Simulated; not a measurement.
# GaHF (doublet): PBE, r2SCAN, PBE0, B3LYP, BHLYP over vertical spin and charge gaps and displaced geometries, cc-pVDZ, part 2 of 3

Gaussian basis; cc-pVDZ, all electrons in the functionals. The steps go on from the part before.

### Step 13. r2SCAN, displaced geometry v2

File in.yaml:

```yaml
crystal:
  periodic: [false, false, false]
  atoms:
    - {symbol: F, position_ang: [0.129105, 0.078631, 1.388973]}
    - {symbol: Ga, position_ang: [-0.035770, -0.040855, -0.362079]}
    - {symbol: H, position_ang: [0.040851, 1.344036, -1.134060]}
basis:
  gaussian: {orbitals: cc-pVDZ}
magnetization: {spin_polarized: true, initial_magnetization: 1}
hamiltonian: {xc: {name: r2SCAN}}
output: {forces: true}
```

Command:

```sh
$ dft run in.yaml --threads 1 --pin off --events-out ev --progress --plain --max-ram 2393MiB
```

Output:

```text
Functional definition: r2SCAN
  name "r2SCAN"
  cite "Furness, Kaplan, Ning, Perdew & Sun, J. Phys. Chem. Lett. 11, 8208 (2020) doi:10.1021/acs.jpclett.0c02405"
  cite "Furness, Kaplan, Ning, Perdew & Sun, J. Phys. Chem. Lett. 11, 9248 (2020) doi:10.1021/acs.jpclett.0c03077"
  parent r2scan
  parameter k0 = 0.174
  parameter k1 = 0.065
  parameter a1 = 4.9479
  exchange = r2scan_x(k0 = k0, k1 = k1, a1 = a1)
  correlation = r2scan_c
572 factors; their error is unknown
mean field evaluation 1: about -55106.1742 eV, gradient 2.6e1 eV
mean field evaluation 2: about -55067.8205 eV, gradient 1.0e2 eV
mean field evaluation 4: about -55108.6394 eV, gradient 3.1e0 eV
mean field evaluation 8: about -55108.6841 eV, gradient 4.5e-2 eV
mean field -55108.68409241 eV, -2025.2067863883 hartree, gradient 8.8e-5 eV, S^2 0.756631; 0 other end points of the search recorded, 0 dependent functions left out
the calculation of the forces begins
reference -55108.68410596 eV, -2025.2067868865 hartree; 21, 20 occupied and 25, 26 virtual orbitals, 572 factors
Total energy: -55108.68410596 eV, -2025.2067868865 hartree
Atom 0 at     0.129105     0.078631     1.388973 Å, force     0.042504     0.061427     0.414883 eV/Å
Atom 1 at    -0.035770    -0.040855    -0.362079 Å, force    -0.060602    -0.322644    -0.311149 eV/Å
Atom 2 at     0.040851     1.344036    -1.134060 Å, force     0.018098     0.261217    -0.103735 eV/Å
Dipole moment:    -0.040770    -0.048911    -0.409893 e Å
```

Wall time 2.9 s (1 thread of Arm Neoverse V1, shared host).

From the report: ⟨S²⟩ of the determinant 0.757 (pure doublet: 0.75).

From charge 0, doublet: +0.006 eV.

### Step 14. PBE0, charge 0, doublet

File in.yaml:

```yaml
crystal:
  periodic: [false, false, false]
  atoms:
    - {symbol: F, position_ang: [0.000000, 0.084867, 1.398020]}
    - {symbol: Ga, position_ang: [0.000000, -0.042993, -0.364625]}
    - {symbol: H, position_ang: [0.000000, 1.374322, -1.128426]}
basis:
  gaussian: {orbitals: cc-pVDZ}
magnetization: {spin_polarized: true, initial_magnetization: 1}
hamiltonian: {xc: {name: PBE0}}
output: {forces: true, orbitals: {seedname: orbitals}}
```

Launched as before.

Output:

```text
Functional definition: PBE0
  name "PBE0"
  cite "Adamo & Barone, J. Chem. Phys. 110, 6158 (1999) doi:10.1063/1.478522"
  cite "Perdew, Burke & Ernzerhof, Phys. Rev. Lett. 77, 3865 (1996) doi:10.1103/PhysRevLett.77.3865"
  parent pbe
  parameter a = 0.25
  parameter kappa = 0.804
  parameter beta = 0.06672455060314922
  exchange = (1 - a)*pbe_x(kappa = kappa, mu = beta*pi^2/3) + a*exact_x
  correlation = pbe_c(beta = beta)
500 factors; integrals over basis functions are off by at most 8.6e-4 eV
mean field evaluation 1: about -55098.2478 eV, gradient 2.5e1 eV
mean field evaluation 2: about -55085.7292 eV, gradient 6.6e1 eV
mean field evaluation 4: about -55100.5896 eV, gradient 1.1e0 eV
mean field evaluation 8: about -55100.6172 eV, gradient 6.4e-2 eV
mean field evaluation 16: about -55100.6173 eV, gradient 3.1e-5 eV
mean field -55100.61728895 eV, -2024.9103368292 hartree, gradient 6.0e-6 eV, S^2 0.755013; 0 other end points of the search recorded, 0 dependent functions left out
the calculation of the forces begins
reference -55100.61731430 eV, -2024.9103377608 hartree; 21, 20 occupied and 25, 26 virtual orbitals, 500 factors
Total energy: -55100.61731430 eV, -2024.9103377608 hartree
Atom 0 at     0.000000     0.084867     1.398020 Å, force     0.000000     0.028202     0.320871 eV/Å
Atom 1 at     0.000000    -0.042993    -0.364625 Å, force    -0.000000    -0.085359    -0.296196 eV/Å
Atom 2 at     0.000000     1.374322    -1.128426 Å, force    -0.000000     0.057157    -0.024675 eV/Å
Dipole moment:    -0.000000    -0.065215    -0.436171 e Å
```

Wall time 1.9 s (1 thread of Arm Neoverse V1, shared host).

From the report: ⟨S²⟩ of the determinant 0.755 (pure doublet: 0.75).

### Step 15. PBE0, charge 0, quartet

Changes to in.yaml since step 14:

```diff
@@ -8,3 +8,3 @@
   gaussian: {orbitals: cc-pVDZ}
-magnetization: {spin_polarized: true, initial_magnetization: 1}
+magnetization: {spin_polarized: true, initial_magnetization: 3}
 hamiltonian: {xc: {name: PBE0}}
```

Same command.

Output:

```text
Functional definition: PBE0
  name "PBE0"
  cite "Adamo & Barone, J. Chem. Phys. 110, 6158 (1999) doi:10.1063/1.478522"
  cite "Perdew, Burke & Ernzerhof, Phys. Rev. Lett. 77, 3865 (1996) doi:10.1103/PhysRevLett.77.3865"
  parent pbe
  parameter a = 0.25
  parameter kappa = 0.804
  parameter beta = 0.06672455060314922
  exchange = (1 - a)*pbe_x(kappa = kappa, mu = beta*pi^2/3) + a*exact_x
  correlation = pbe_c(beta = beta)
500 factors; integrals over basis functions are off by at most 8.6e-4 eV
mean field evaluation 1: about -55094.0221 eV, gradient 1.2e1 eV
mean field evaluation 2: about -55092.2772 eV, gradient 2.4e1 eV
mean field evaluation 4: about -55094.7201 eV, gradient 1.5e0 eV
mean field evaluation 8: about -55094.7657 eV, gradient 1.7e-1 eV
mean field evaluation 16: about -55094.7665 eV, gradient 3.0e-4 eV
mean field -55094.76646012 eV, -2024.6953228354 hartree, gradient 5.5e-6 eV, S^2 3.758275; 3 other end points of the search recorded, 0 dependent functions left out
the calculation of the forces begins
reference -55094.76648695 eV, -2024.6953238213 hartree; 22, 19 occupied and 24, 27 virtual orbitals, 500 factors
Total energy: -55094.76648695 eV, -2024.6953238213 hartree
Atom 0 at     0.000000     0.084867     1.398020 Å, force     0.000000     0.764621     1.356356 eV/Å
Atom 1 at     0.000000    -0.042993    -0.364625 Å, force    -0.000000    -3.335237    -0.799593 eV/Å
Atom 2 at     0.000000     1.374322    -1.128426 Å, force    -0.000000     2.570617    -0.556763 eV/Å
Dipole moment:    -0.000000     0.268575    -0.386864 e Å
```

Run time: 2.5 s. Hardware: 1 thread of Arm Neoverse V1, shared host.

From the report: ⟨S²⟩ of the determinant 3.758 (pure quartet: 3.75).

From charge 0, doublet: +5.851 eV.

The fields below are evaluated on a grid from the run's orbitals.

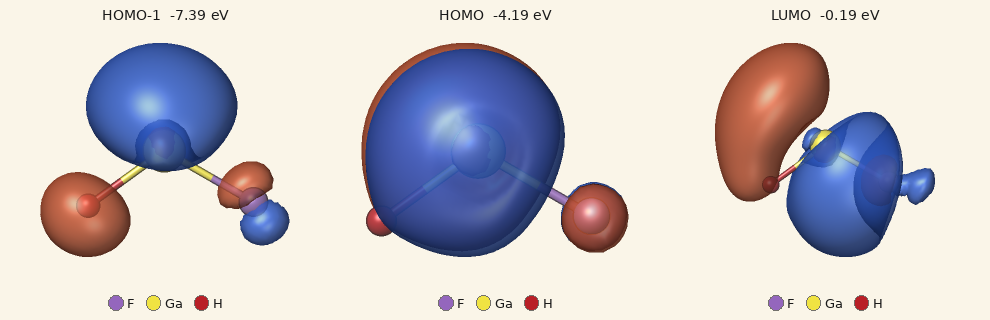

Frontier orbitals at PBE0/cc-pVDZ (alpha spin); each surface holds 70 % of the orbital's density, blue and red mark the sign.

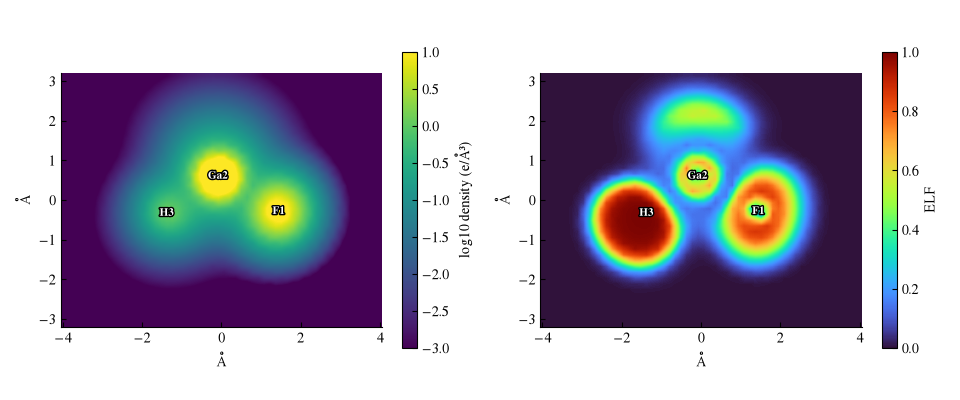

Density (left) and ELF (right) in a plane through or near 3 of the atoms.

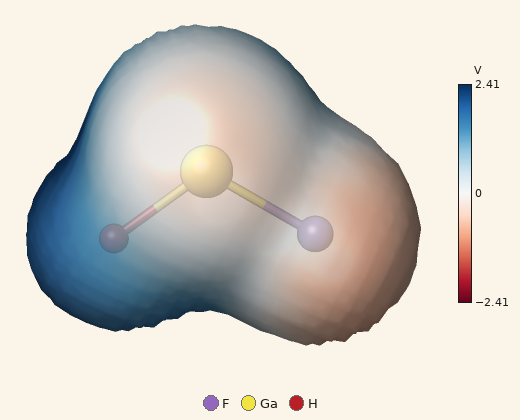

The potential that a unit positive charge feels on the 0.002 e/bohr³ surface, from -0.85 V near F1 to 2.41 V near H3.

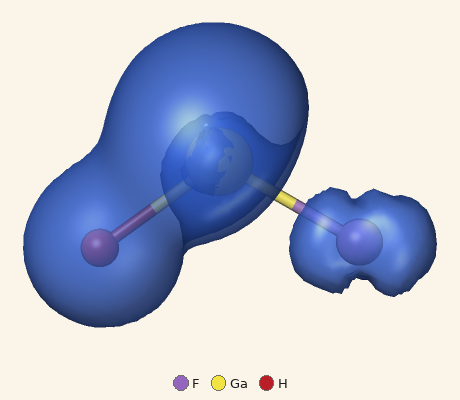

Spin density at ±0.06 e/Å³ (alpha excess blue, beta excess red).

### Step 16. PBE0, charge 1, singlet

Changes to in.yaml since step 15:

```diff
@@ -8,3 +8,3 @@
   gaussian: {orbitals: cc-pVDZ}
-magnetization: {spin_polarized: true, initial_magnetization: 3}
+total_charge: 1
 hamiltonian: {xc: {name: PBE0}}
```

The command is unchanged.

Output (excerpt; [...] marks lines left out):

```text
Functional definition: PBE0
  name "PBE0"
  cite "Adamo & Barone, J. Chem. Phys. 110, 6158 (1999) doi:10.1063/1.478522"
  cite "Perdew, Burke & Ernzerhof, Phys. Rev. Lett. 77, 3865 (1996) doi:10.1103/PhysRevLett.77.3865"
  parent pbe
[...]
498 factors; integrals over basis functions are off by at most 8.6e-4 eV
[...]
reference -55091.63454983 eV, -2024.5802272552 hartree; 20, 20 occupied and 26, 26 virtual orbitals, 498 factors
Total energy: -55091.63454983 eV, -2024.5802272552 hartree
Atom 0 at     0.000000     0.084867     1.398020 Å, force    -0.000000    -0.940180    -1.278204 eV/Å
Atom 1 at     0.000000    -0.042993    -0.364625 Å, force     0.000000     1.948815     1.788589 eV/Å
Atom 2 at     0.000000     1.374322    -1.128426 Å, force    -0.000000    -1.008635    -0.510386 eV/Å
Dipole moment:    -0.000000    -0.188386    -0.931431 e Å
```

Wall time 1.2 s (1 thread of Arm Neoverse V1, shared host).

From charge 0, doublet: +8.983 eV.

### Step 17. PBE0, charge 1, triplet

Changes to in.yaml since step 16:

```diff
@@ -9,3 +9,4 @@
 total_charge: 1
+magnetization: {spin_polarized: true, initial_magnetization: 2}
 hamiltonian: {xc: {name: PBE0}}
-output: {forces: true, orbitals: {seedname: orbitals}}
+output: {orbitals: {seedname: orbitals}}
```

Same command.

Output (excerpt; [...] marks lines left out):

```text
Functional definition: PBE0
  name "PBE0"
  cite "Adamo & Barone, J. Chem. Phys. 110, 6158 (1999) doi:10.1063/1.478522"
  cite "Perdew, Burke & Ernzerhof, Phys. Rev. Lett. 77, 3865 (1996) doi:10.1103/PhysRevLett.77.3865"
  parent pbe
[...]
499 factors; integrals over basis functions are off by at most 8.6e-4 eV
[...]
mean field -55088.29951713 eV, -2024.4576670641 hartree, gradient 2.7e-5 eV, S^2 2.015748; 3 other end points of the search recorded, 0 dependent functions left out
reference -55088.29954178 eV, -2024.4576679698 hartree; 21, 19 occupied and 25, 27 virtual orbitals, 499 factors
Total energy: -55088.29954178 eV, -2024.4576679698 hartree
```

Wall time 2.2 s (1 thread of Arm Neoverse V1, shared host).

From the report: ⟨S²⟩ of the determinant 2.016 (pure triplet: 2.00).

From charge 0, doublet: +12.318 eV.

### Step 18. PBE0, displaced geometry v1

File in.yaml:

```yaml
crystal:
  periodic: [false, false, false]
  atoms:
    - {symbol: F, position_ang: [0.000118, 0.096926, 1.407290]}
    - {symbol: Ga, position_ang: [-0.000715, -0.047077, -0.366508]}
    - {symbol: H, position_ang: [0.047249, 1.429548, -1.172922]}
basis:
  gaussian: {orbitals: cc-pVDZ}
magnetization: {spin_polarized: true, initial_magnetization: 1}
hamiltonian: {xc: {name: PBE0}}
output: {orbitals: {seedname: orbitals}}
```

The command is unchanged.

Output (excerpt; [...] marks lines left out):

```text
Functional definition: PBE0
  name "PBE0"
  cite "Adamo & Barone, J. Chem. Phys. 110, 6158 (1999) doi:10.1063/1.478522"
  cite "Perdew, Burke & Ernzerhof, Phys. Rev. Lett. 77, 3865 (1996) doi:10.1103/PhysRevLett.77.3865"
  parent pbe
[...]
500 factors; integrals over basis functions are off by at most 9.6e-4 eV
[...]
mean field -55100.59823018 eV, -2024.9096364321 hartree, gradient 6.1e-6 eV, S^2 0.756583; 0 other end points of the search recorded, 0 dependent functions left out
reference -55100.59825536 eV, -2024.9096373575 hartree; 21, 20 occupied and 25, 26 virtual orbitals, 500 factors
Total energy: -55100.59825536 eV, -2024.9096373575 hartree
```

Run time: 1.6 s. Hardware: 1 thread of Arm Neoverse V1, shared host.

From the report: ⟨S²⟩ of the determinant 0.757 (pure doublet: 0.75).

From charge 0, doublet: +0.019 eV.

### Step 19. PBE0, displaced geometry v2

File in.yaml:

```yaml
crystal:
  periodic: [false, false, false]
  atoms:
    - {symbol: F, position_ang: [0.129105, 0.078631, 1.388973]}
    - {symbol: Ga, position_ang: [-0.035770, -0.040855, -0.362079]}
    - {symbol: H, position_ang: [0.040851, 1.344036, -1.134060]}
basis:
  gaussian: {orbitals: cc-pVDZ}
magnetization: {spin_polarized: true, initial_magnetization: 1}
hamiltonian: {xc: {name: PBE0}}
output: {forces: true, orbitals: {seedname: orbitals}}
```

Launched as before.

Output:

```text
Functional definition: PBE0
  name "PBE0"
  cite "Adamo & Barone, J. Chem. Phys. 110, 6158 (1999) doi:10.1063/1.478522"
  cite "Perdew, Burke & Ernzerhof, Phys. Rev. Lett. 77, 3865 (1996) doi:10.1103/PhysRevLett.77.3865"
  parent pbe
  parameter a = 0.25
  parameter kappa = 0.804
  parameter beta = 0.06672455060314922
  exchange = (1 - a)*pbe_x(kappa = kappa, mu = beta*pi^2/3) + a*exact_x
  correlation = pbe_c(beta = beta)
500 factors; integrals over basis functions are off by at most 8.4e-4 eV
mean field evaluation 1: about -55098.2587 eV, gradient 2.5e1 eV
mean field evaluation 2: about -55086.1901 eV, gradient 6.5e1 eV
mean field evaluation 4: about -55100.5842 eV, gradient 1.0e0 eV
mean field evaluation 8: about -55100.6111 eV, gradient 6.1e-2 eV
mean field evaluation 16: about -55100.6111 eV, gradient 2.7e-5 eV
mean field -55100.61112575 eV, -2024.9101103357 hartree, gradient 2.8e-5 eV, S^2 0.754603; 0 other end points of the search recorded, 0 dependent functions left out
the calculation of the forces begins
reference -55100.61115117 eV, -2024.9101112697 hartree; 21, 20 occupied and 25, 26 virtual orbitals, 500 factors
Total energy: -55100.61115117 eV, -2024.9101112697 hartree
Atom 0 at     0.129105     0.078631     1.388973 Å, force     0.042640     0.047894     0.432585 eV/Å
Atom 1 at    -0.035770    -0.040855    -0.362079 Å, force    -0.060588    -0.335723    -0.295377 eV/Å
Atom 2 at     0.040851     1.344036    -1.134060 Å, force     0.017948     0.287829    -0.137208 eV/Å
Dipole moment:    -0.043105    -0.052943    -0.431902 e Å
```

Wall time 1.9 s (1 thread of Arm Neoverse V1, shared host).

From the report: ⟨S²⟩ of the determinant 0.755 (pure doublet: 0.75).

From charge 0, doublet: +0.006 eV.

The fields below are evaluated on a grid from the run's orbitals.

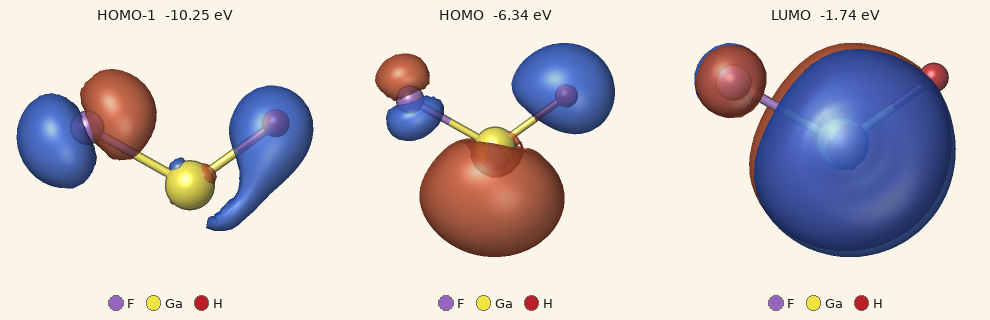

PBE0/cc-pVDZ orbitals (alpha spin) near the gap, drawn at the value that encloses 70 % of each; the two colours are the two signs.

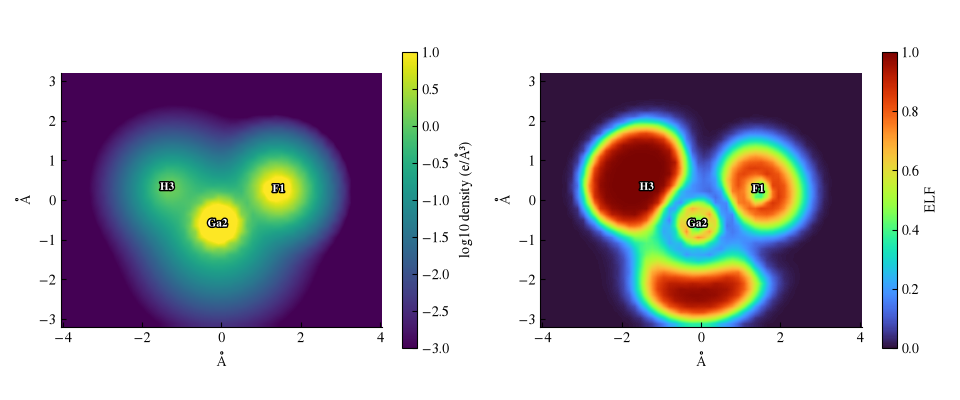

Density (left) and ELF (right) in a plane through or near 3 of the atoms.

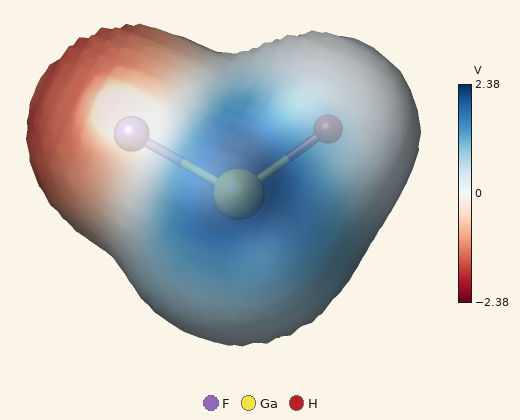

Electrostatic potential on the surface of density 0.002 e/bohr³; red is low, blue high. It runs from -1.55 V near F1 to 2.38 V near Ga2.

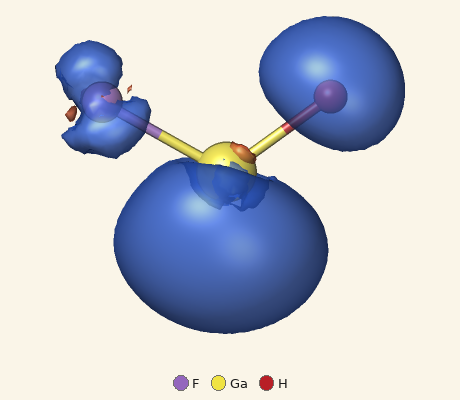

Spin density at ±0.02 e/Å³ (alpha excess blue, beta excess red).

(Part 2 of 3 ends here.)
